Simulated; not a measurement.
# What the image correction does: V_F in KF

An F vacancy (V_F) in KF (Fm3̄m), in a supercell of 54 atoms. The total energies were computed with PBEsol. The same total energies are turned into formation energies twice: with the image charges screened by the host's static dielectric constant, and with the electronic dielectric constant.

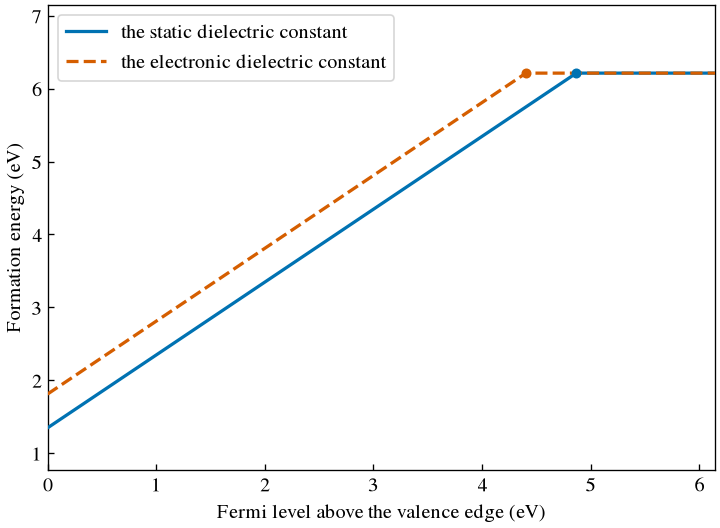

| charge state | static dielectric constant (eV) | the electronic dielectric constant (eV) | difference (eV) |
| --- | --- | --- | --- |
| +1 | 1.34 | 1.81 | 0.46 |
| 0 | 6.21 | 6.21 | 0.00 |

The ions were relaxed, so their share of the screening is missing; the state +1 shifts up by 0.46 eV, while the neutral one stays. ε(+1/0) moves from 4.87 to 4.40 eV above the valence edge. Energies are for the Fermi level at the valence edge, with pure elements as references.

Measured cost of this study's runs, whether or not they are used above, all on 4 threads of Intel Xeon Platinum 8259CL at 2.50GHz (Skylake/Cascade Lake), shared host:

| run | level | formula | atoms | charge | k-mesh | cutoff | runs | wall time |
| --- | --- | --- | --- | --- | --- | --- | --- | --- |
| relaxation of atoms | PBEsol | K27F26 | 53 | -1 | 1×1×1 | 420 eV | 1 | 64 s |
| relaxation of atoms | PBEsol, spin-polarised | K27F26 | 53 | 0 | 1×1×1 | 420 eV | 1 | 1.9 min |
| relaxation of atoms | PBEsol | K27F26 | 53 | +1 | 1×1×1 | 420 eV | 1 | 57 s |
| SCF | PBEsol | KF | 54 | 0 | 1×1×1 | 420 eV | 1 | 16 s |
| SCF and bands | PBEsol | KF | 2 | 0 | 9×9×9 | 420 eV | 2 | 1.3 to 1.5 s each |
| SCF, from a saved state | PBEsol | K27F26 | 53 | -1 | 2×2×2 | 420 eV | 1 | 97 s |
| SCF, from a saved state | PBEsol, spin-polarised | K27F26 | 53 | 0 | 2×2×2 | 420 eV | 2 | 3.6 min each |
| SCF and fields at the nuclei, from a saved state | PBEsol, spin-polarised | K27F26 | 53 | 0 | 2×2×2 | 420 eV | 1 | 3.2 min |
| SCF, from a saved state | PBEsol | K27F26 | 53 | +1 | 2×2×2 | 420 eV | 1 | 92 s |
| SCF | PBEsol | KF | 54 | 0 | 2×2×2 | 420 eV | 1 | 23 s |
| place-levels (post-processing) | PBEsol | K27F26 | 53 | 0 | – | – | 1 | 0.59 s |
| place-levels (post-processing) (altered settings) | PBEsol | K27F26 | 53 | 0 | – | – | 1 | 0.63 s |

Each time is that of one step. Some steps read the files of earlier runs, which need not all be listed here.
